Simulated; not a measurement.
# The band structure of NaLiPdH₂

A single layer of NaLiPdH₂ with an oblique cell, 3.4 Å from its lowest to its highest nuclei, a = 3.286 Å and b = 4.647 Å in the plane at 45.0°. The plot shows bands calculated with the PBE functional (a plane-wave cutoff of 420 eV and 11 × 11 × 1 k-points). Zero is the Fermi level.

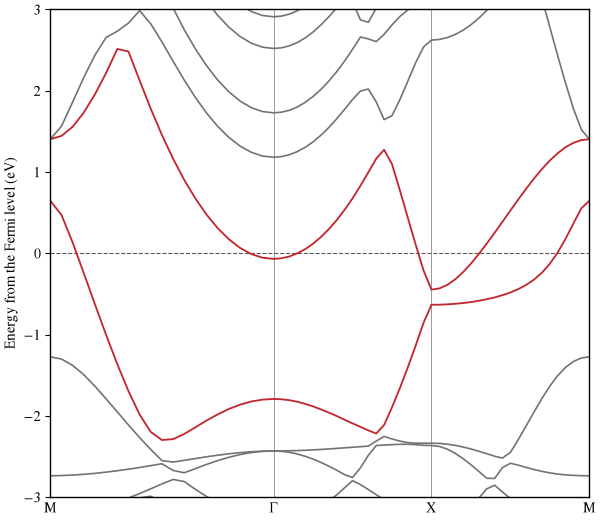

Two bands cross the Fermi level on these lines, so there is no gap. The lowest of them runs from −2.30 eV between M and Γ (about 50 % of the way from M) to 0.65 eV at M. Another, higher up, runs from −0.45 eV at X to 2.51 eV between M and Γ (about 30 % of the way from M). Spin–orbit coupling isn't included.

The run (SCF and bands, PBE, NaLiH2Pd, 5 atoms, k-mesh 11×11×1, cutoff 420 eV) took 3.5 s on 4 threads of AMD EPYC 9R45 (Zen 5), shared host.
